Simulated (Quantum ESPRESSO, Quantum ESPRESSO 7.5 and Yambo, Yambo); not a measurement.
## BaTiO3 (P4mm): one start, several treatments of the self-energy

Wanted: the gap of BaTiO3 (P4mm) under several approximations, with cost.

Calculated with Quantum ESPRESSO 7.5 and Yambo 5.3.0; PBE and many-body steps on it, plane waves.

The database entry behind the starting cell differs from later determinations by our own check (c/a about 0.6 % short), so it need not match the best structure at ambient conditions.

## Step 1: Starting point

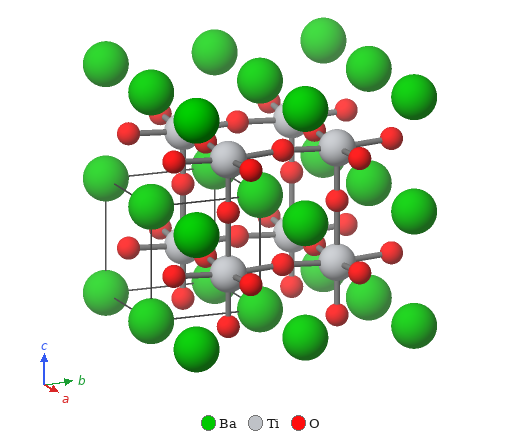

The cell as given, slightly off an axis (barium green, titanium light grey, oxygen red). 2×2×2 cells are drawn. Some periodic images of atoms are drawn too.

Geometry: measured (diffraction); atoms relaxed with PBE. The runs that relaxed it are not among those shown. Spin-orbit coupling is left out unless a step names it.

## Step 2: Empty states on the mesh, 4×4×4 mesh, 432 bands

This step: Quantum ESPRESSO 7.5; DFT, PBE, plane waves, norm-conserving pseudopotentials.

The sums over transitions need many empty states on a uniform mesh; this step solves for them.

The input, pw.in:

```
&control
  calculation = 'nscf'
  prefix = 'x'
  outdir = 'o'
  pseudo_dir = 'pseudo'
/
&system
  ibrav = 0
  nat = 5
  ntyp = 3
  ecutwfc = 76.0
  nbnd = 432
  force_symmorphic = .true.
/
&electrons
  conv_thr = 1e-9
  electron_maxstep = 80
  diago_full_acc = .true.
  diago_thr_init = 5e-6
/
ATOMIC_SPECIES
  Ba 137.33 Ba.upf
  Ti 47.867 Ti.upf
  O 15.999 O.upf
CELL_PARAMETERS angstrom
  3.9998000000 0.0000000000 0.0000000000
  0.0000000000 3.9998000000 0.0000000000
  0.0000000000 0.0000000000 4.0180000000
ATOMIC_POSITIONS crystal
  Ba 0.0000000000 0.0000000000 0.0007198620
  Ti 0.5000000000 0.5000000000 0.4856287400
  O 0.5000000000 0.5000000000 0.0253430211
  O 0.5000000000 0.0000000000 0.5156541884
  O 0.0000000000 0.5000000000 0.5156541884
K_POINTS automatic
  4 4 4 0 0 0
```

On the command line:

```console
$ OMP_NUM_THREADS=1 mpirun -n 8 pw.x -nk 4 -in pw.in > pw.out
```

The log of the run:

```text
Program PWSCF v.7.5 starts

     This program is part of the open-source Quantum ESPRESSO suite
     for quantum simulation of materials; please cite
         "P. Giannozzi et al., J. Phys.:Condens. Matter 21 395502 (2009);
         "P. Giannozzi et al., J. Phys.:Condens. Matter 29 465901 (2017);
         "P. Giannozzi et al., J. Chem. Phys. 152 154105 (2020);
     in publications or presentations arising from this work. More details at

     Atomic positions and unit cell read from directory:
     o/x.save/

     Message from routine setup:
[...]
k = 0.0000 0.0000-0.4977 (  4878 PWs)   bands (ev):

[...]
[... 42 further rows ...]
   191.1270 192.2459 192.8676 192.9084 192.9084 193.8401 193.9741 193.9741
   194.3247 194.5482 194.5482 195.2716 196.4429 196.4429 196.6023 197.8440

          k = 0.0000 0.2500 0.0000 (  4831 PWs)   bands (ev):

     [... further k-points ...]

     highest occupied, lowest unoccupied level (ev):    10.4265   12.2715

     XML data file, pseudopotentials, collected wavefunctions

=------------------------------------------------------------------------------=
   JOB DONE.
=------------------------------------------------------------------------------=
```

Run time: 62 s. Hardware: 8 MPI ranks of Intel Xeon 6975P-C (Granite Rapids), shared host; peak memory 1.4 GiB.

Numbers from this step:

```
gap                                                           : 1.845 eV
k of the valence top                                          : -0.5, -0.5, -0.5
k of the conduction bottom                                    : 0, 0, 0
least direct gap                                              : 2.185 eV
k points computed                                             : 18
lowest point of the top converged band, above the valence top : 184.5138 eV
```

On this mesh the gap is 1.845 eV.

The density comes from a self-consistent run that is not shown.

## Step 3: Conversion and set-up

This step: Yambo 5.3.0; conversion and set-up on PBE, plane waves, norm-conserving pseudopotentials.

The states are converted to the many-body program's format and the q mesh is built.

On the command line:

```console
$ (cd o/x.save; p2y > p2y.log; mv SAVE ../..); yambo > setup.log
```

The log of the run:

```text
 Yambo, version 5.3.0

 [02] CORE Variables Setup
 =========================

  [02.01] Unit cells
  ==================

  Cell kind             :  Unknown
  Atoms in the cell     :  Ba  Ti  O
  number of Ba atoms    :  1
  number of Ti atoms    :  1
  number of O  atoms    :  3

  List of atomic masses
  Mass of Ba    :  137.3300
  Mass of Ti    :  47.86700
  Mass of O     :  15.99900

  List of atomic coordinates    : [cc]
  Ba1       :  0.000000  0.000000  0.005466  order 1
  Ti1       :  3.779263  3.779263  3.687340  order 2
[...]
K/Q-points units:
 rlu = crystal or reduced units; cc = cartesian coordinates; iku = interal k-units

 Q [ 1]         [rlu]:  0.000000  0.000000  0.000000
 Q [ 2]         [rlu]:  0.000000  0.000000  0.250000
 Q [ 3]         [rlu]:  0.000000  0.000000 -0.500000
[...]
Q [ 8]         [rlu]:  0.000000 -0.500000  0.250000
 Q [ 9]         [rlu]:  0.000000 -0.500000 -0.500000
 Q [10]         [rlu]:  0.250000  0.250000  0.000000
     [... 6 further rows ...]
 Q [17]         [rlu]: -0.500000 -0.500000  0.250000
 Q [18]         [rlu]: -0.500000 -0.500000 -0.500000

  [03.01] X indexes
  =================

   [03.01.01] Sigma indexes
   ========================

 [06] Game Over & Game summary
```

## Step 4: G0W0, Godby-Needs plasmon pole

Now the one-shot GW correction: screening in the RPA, then the self-energy of the levels asked for.

This step: G0W0 on PBE, plane waves, norm-conserving pseudopotentials.

The input, gw2.in:

```
HF_and_locXC
gw0
dyson
ppa
em1d
rim_cut
RandQpts= 1000000
RandGvec= 1 RL
EXXRLvcs= 76 Ry
VXCRLvcs= 304 Ry
Chimod= "HARTREE"
% BndsRnXp
 1 | 188 |
%
NGsBlkXp= 13 Ry
% LongDrXp
 1 | 1 | 1 |
%
% GbndRnge
 1 | 188 |
%
DysSolver= "n"
ExtendOut
PPAPntXp= 27.21138 eV
% QPkrange
 18 | 18 | 19 | 22 |
 1 | 1 | 19 | 22 |
%
```

On the command line:

```console
$ OMP_NUM_THREADS=1 mpirun -n 8 yambo -F gw2.in -J gw2 -C gw2 > gw2.log
```

The log of the run:

```text
 Yambo, version 5.3.0

 [02] CORE Variables Setup
 =========================

  [... cell, symmetries and grids as in the set-up ...]

  [02.05] Energies & Occupations
  ==============================

  [X] === General ===
  [X] Electronic Temperature                        :  0.000000  0.000000 [eV K]
  [X] Bosonic    Temperature                        :  0.000000  0.000000 [eV K]
  [X] Finite Temperature mode                       : no
  [X] El. density                                   :  0.62226E+24 [cm-3]
  [X] Fermi Level                                   :  10.42650 [eV]

  [X] === Gaps and Widths ===
  [X] Conduction Band Min                           :  1.844945 [eV]
  [X] Valence Band Max                              :  0.000000 [eV]
  [X] Filled Bands                                  :  20
  [X] Empty Bands                                   :    21   432
  [X] Direct Gap                                    :  2.185194 [eV]
  [X] Direct Gap localized at k                     :  1
  [X] Indirect Gap                                  :  1.844945 [eV]
  [X] Indirect Gap between kpts                     :  18   1
  [X] Last valence band width                       :  0.921445 [eV]
  [X] 1st conduction band width                     :  2.384365 [eV]

 [03] Transferred momenta grid and indexing
 ==========================================

 IBZ Q-points                                      :  18
 BZ  Q-points                                      :   64

 K/Q-points units:
 rlu = crystal or reduced units; cc = cartesian coordinates; iku = interal k-units

 Q [ 1]         [rlu]:  0.000000  0.000000  0.000000
 Q [ 2]         [rlu]:  0.000000  0.000000  0.250000
 Q [ 3]         [rlu]:  0.000000  0.000000 -0.500000
 Q [ 4]         [rlu]:  0.000000  0.250000  0.000000
 Q [ 5]         [rlu]:  0.000000  0.250000  0.250000
 Q [ 6]         [rlu]:  0.000000  0.250000 -0.500000
 Q [ 7]         [rlu]:  0.000000 -0.500000  0.000000
 Q [ 8]         [rlu]:  0.000000 -0.500000  0.250000
 Q [ 9]         [rlu]:  0.000000 -0.500000 -0.500000
 Q [10]         [rlu]:  0.250000  0.250000  0.000000
     [... 6 further rows ...]
 Q [17]         [rlu]: -0.500000 -0.500000  0.250000
 Q [18]         [rlu]: -0.500000 -0.500000 -0.500000

 [04] Coloumb potential Random Integration (RIM)
 ===============================================

  [04.01] RIM initialization
  ==========================

  * Diagonal components only detected *

  8 x (sBL volume)        :  0.071477 [a.u.]
  sBZ random points       :  1000000
  Points outside the sBZ  :   7992674
  RL volume               :  0.571816 [a.u.]
  Integrated volume       :  0.572340 [a.u.]

  [04.02] RIM integrals
  =====================

  Gamma point sphere radius             :  0.075279 [a.u.]
  Points outside the sphere             :   799805
  [Int_sBZ(q=0) 1/q^2]*(Vol_sBZ)^(-1/3) =:  7.678263
                                 should be <:  7.795600

  Summary of Coulomb integrals for non-metallic bands |Q|[au] RIM/Bare

  Q [1] 0.100000E-4 0.984948 * Q [2] 0.206876 1.047531
  Q [4] 0.207818 1.051805 * Q [5] 0.293234 1.049190
  Q [10] 0.293899 1.050618 * Q [11] 0.359408 1.035725
  Q [3] 0.413753 1.019729 * Q [7] 0.415636 1.019337
  Q [6] 0.463012 1.018201 * Q [8] 0.464275 1.017296
  Q [13] 0.464695 1.017702 * Q [12] 0.507512 1.016101
  Q [14] 0.508664 1.015336 * Q [9] 0.586468 1.011933
  Q [16] 0.587797 1.011712 * Q [15] 0.622200 1.010847
  Q [17] 0.623140 1.010401 * Q [18] 0.718817 1.008389

 [WARNING] [Xp] User bands 1-188 break level degeneracy

 [05] Dipoles
 ============

  [05.01] Setup: observables and procedures
  =========================================

  [WARNING] [x,Vnl] slows the Dipoles computation. To neglect it rename the ns.kb_pp file

 [06] Dynamic Dielectric Matrix (PPA)
 ====================================

 [SLK-Inversion]  Pools        :  2
 [SLK-Inversion]  BLACS grid   :  2  2

 [WR./gw2//ndb.pp]---------------------------------------------------------------
[...]
X matrix size                                    :   357
  X band range                                     :    1  188
  X e/h energy range                               : -1.000000 -1.000000 [eV]
  X Time ordering                                  : R
  X Hxc Kernel                                     : HARTREE
  X Drude frequency                                :  0.000000  0.000000
  X poles                                          :  100.0000 [o/o]
  RL vectors in the sum                            :   5983
  [r,Vnl] included                                 : yes
  Field direction                                  :  0.577350E-5  0.577350E-5  0.577350E-5
  BZ energy Double Grid                            : no
  BZ energy DbGd points                            : 0
  BZ Q point size factor                           : -1.000000
  X Optical Averaged directions                    : none

 [07] Local Exchange-Correlation + Non-Local Fock
 ================================================

 [VXC] Plane waves :   38811
 [EXS] Plane waves :   4945

 QP @ state[ 1 ] K range:  1  1
 QP @ state[ 1 ] b range:  19  22
 QP @ state[ 2 ] K range:  18  18
 QP @ state[ 2 ] b range:  19  22

 [xc] Functional : Perdew, Burke & Ernzerhof(X)+Perdew, Burke & Ernzerhof(C)
 [xc] LIBXC used to calculate xc functional
  PP Number of Atomic Species                      :  3
  NLCC RL compoments                               :   38811
  PP Number of Atomic Species                      :  3
  NLCC RL compoments                               :   38811

 [xc] E_xc :  -21.67160 [Ha]
      E_xc :  -43.34321 [Ry]

  Local XC kind (lXC) : Perdew, Burke & Ernzerhof(X)+Perdew, Burke & Ernzerhof(C)
  Non-Local XC kind (nlXC) : Hartree-Fock

  Corrections @ K [1] :  [eV]
 <19|nlXC|19> = -24.44838 -0.20562E-16 <19|lXC|19> = -20.02344  0.000000
 <20|nlXC|20> = -24.44845  0.25267E-16 <20|lXC|20> = -20.02344  0.75527E-15
 <21|nlXC|21> = -11.40013 -0.46922E-17 <21|lXC|21> = -18.77758  0.75527E-15
 <22|nlXC|22> = -12.04195 -0.13426E-17 <22|lXC|22> = -19.04558  0.000000

  Corrections @ K [18] :  [eV]
 <19|nlXC|19> = -24.90426 -0.29676E-16 <19|lXC|19> = -19.96267  0.000000
 <20|nlXC|20> = -24.94241  0.58092E-17 <20|lXC|20> = -19.98900  0.15105E-14
 <21|nlXC|21> = -13.11097 -0.67320E-18 <21|lXC|21> = -21.86209 -0.37763E-15
 <22|nlXC|22> = -13.22003 -0.15283E-17 <22|lXC|22> = -21.87814 -0.37763E-15

  [07.01] Hartree-Fock occupations report
  =======================================

  [Hartree-Fock] === General ===
  [Hartree-Fock] Electronic Temperature             :  0.000000  0.000000 [eV K]
  [Hartree-Fock] Bosonic    Temperature             :  0.000000  0.000000 [eV K]
  [Hartree-Fock] Finite Temperature mode            : no
  [Hartree-Fock] El. density                        :  0.62226E+24 [cm-3]
  [Hartree-Fock] Fermi Level                        :  10.42650 [eV]

  [Hartree-Fock] === Gaps and Widths ===
  [Hartree-Fock] Conduction Band Min                :  1.919338 [eV]
  [Hartree-Fock] Valence Band Max                   : -0.036826 [eV]
  [Hartree-Fock] Filled Bands                       :  20
  [Hartree-Fock] Empty Bands                        :    21   432
  [Hartree-Fock] Direct Gap                         :  2.450808 [eV]
  [Hartree-Fock] Direct Gap localized at k          :  2
  [Hartree-Fock] Indirect Gap                       :  1.956164 [eV]
  [Hartree-Fock] Indirect Gap between kpts          :  17   2
  [Hartree-Fock] Last valence band width            :  4.916579 [eV]
  [Hartree-Fock] 1st conduction band width          :  11.06109 [eV]

 [08] Dyson equation: Newton solver
 ==================================

  [08.01] G0W0 (W PPA)
  ====================

  [  GW  ] Bands range     :    1  188
  [GW/PPA] G damping       :  0.100000 [eV]

  QP @ state[ 1 ] K range:  1  1
  QP @ state[ 1 ] b range:  19  22
  QP @ state[ 2 ] K range:  18  18
  QP @ state[ 2 ] b range:  19  22

   Sc/G bands                                       :    1  188
   Sc/G damping                                     :  0.100000 ev
   Sc bands terminator                              : no
   Sx RL components                                 :   4945

   QP @ state[ 1 ] K range                          :  1  1
   QP @ state[ 1 ] b range                          :  19  22
   QP @ state[ 2 ] K range                          :  18  18
   QP @ state[ 2 ] b range                          :  19  22
   GF energies kind                                 : Perdew, Burke & Ernzerhof(X)+Perdew, Burke & Ernzerhof(C)
   GF WF`s kind                                     : Perdew, Burke & Ernzerhof(X)+Perdew, Burke & Ernzerhof(C)
   Xs energies kind                                 : Perdew, Burke & Ernzerhof(X)+Perdew, Burke & Ernzerhof(C)
   Xs WF`s kind                                     : Perdew, Burke & Ernzerhof(X)+Perdew, Burke & Ernzerhof(C)

 [11] Game Over & Game summary
```

Numbers from this step:

| Property | Result |
| --- | --- |
| G0W0 gap on the points computed | 3.305 eV |
| starting gap on the mesh | 1.845 eV |
| k of the valence top | -0.5, -0.5, -0.5 |
| k of the conduction bottom | 0, 0, 0 |
| least direct G0W0 gap on the computed points | 3.663 eV |
| Z at the valence top | 0.7612 |
| Z at the conduction bottom | 0.7759 |

The gap on the mesh goes from 1.84 eV to 3.31 eV, a correction of +1.46 eV.

(Continued in part 2 of 2.)

[Paths, hosts, dates, memory and timing lines, banners, echoed tables and standing remarks are left out of the program output.]

[Logs are printed without paths, hosts, clocks, repeated set-up lines and the standing remarks that a program may print on its own settings, such as how far it seeks lower states.]

[Runs of the session that timed out or met a known fault of the program may be left out.]

[Hosts, paths, dates, database ids (printed as entryN), source tags and the programs' standing remarks are cut or masked in the printed files.]
